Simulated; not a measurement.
# Charge states of V_Cl(2) in AlCl₃

A Cl vacancy (V_Cl(2)) in AlCl₃ (C2/m), in a supercell of 64 atoms. The energies are PBEsol results of an electronic-structure code. The number in brackets tells inequivalent sites apart, in the order of the run's input. Zero on the horizontal axis is the valence edge.

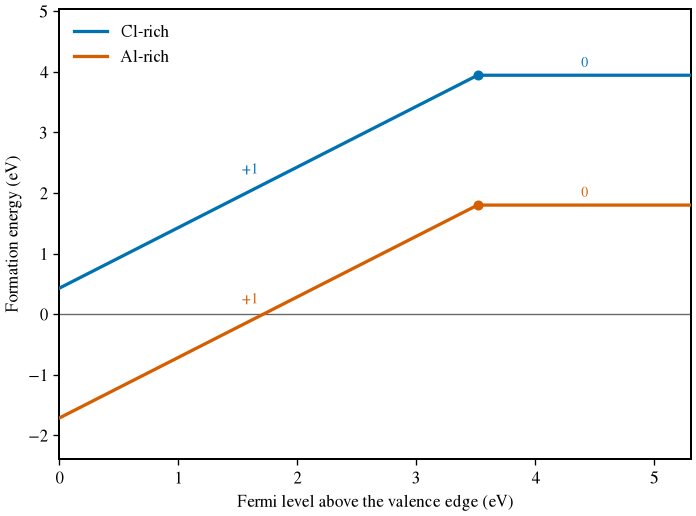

From the valence edge to the conduction edge the lowest charge state goes +1 → 0. The transition level is ε(+1/0) = 3.52 eV, counted from the valence edge. Going from Cl-rich to Al-rich conditions lowers all formation energies by 2.14 eV and leaves the transition levels where they are. Under Al-rich conditions the energy falls below zero for some positions of the Fermi level, where the crystal would take up the defect by itself. Each limit is set by that element alone; where another compound of these elements is stable, the true range is narrower. Charge states from +1 to 0 were run. The corrections for finite cell size reach 0.20 eV. The gap of 5.31 eV is that of PBEsol, which is as a rule too small; with a hybrid functional levels can move by an eV or more too. The host's structure is taken as given; whether AlCl₃ has it at room conditions isn't tested.

Unless a measurement is named, the values are calculated.

Measured cost of this study's runs, whether or not they are used above, all on 4 threads of Intel Xeon Platinum 8488C (Sapphire Rapids), shared host:

| run | level | formula | atoms | charge | k-mesh | cutoff | wall time |
| --- | --- | --- | --- | --- | --- | --- | --- |
| relaxation of atoms | PBEsol | Al16Cl47 | 63 | +1 | 1×1×1 | 420 eV | 26 s |
| relaxation of atoms | PBEsol, spin-polarised | Al16Cl47 | 63 | 0 | 1×1×1 | 420 eV | 58 s |
| relaxation of atoms | PBEsol | AlCl3 | 8 | 0 | 2×2×2 | 420 eV | 0.95 s |
| SCF, from a saved state | PBEsol | Al16Cl47 | 63 | +1 | 1×1×1 | 420 eV | 5.2 s |
| SCF, from a saved state | PBEsol, spin-polarised | Al16Cl47 | 63 | 0 | 1×1×1 | 420 eV | 18 s |
| SCF and fields at the nuclei, from a saved state | PBEsol, spin-polarised | Al16Cl47 | 63 | 0 | 1×1×1 | 420 eV | 15 s |
| SCF and bands | PBEsol | AlCl3 | 8 | 0 | 2×2×2 | 420 eV | 6.5 s |
| place-levels (post-processing) | PBEsol | Al16Cl47 | 63 | 0 | – | – | 0.16 s |

Each time is that of one step. Some steps read the files of earlier runs, which need not all be listed here.
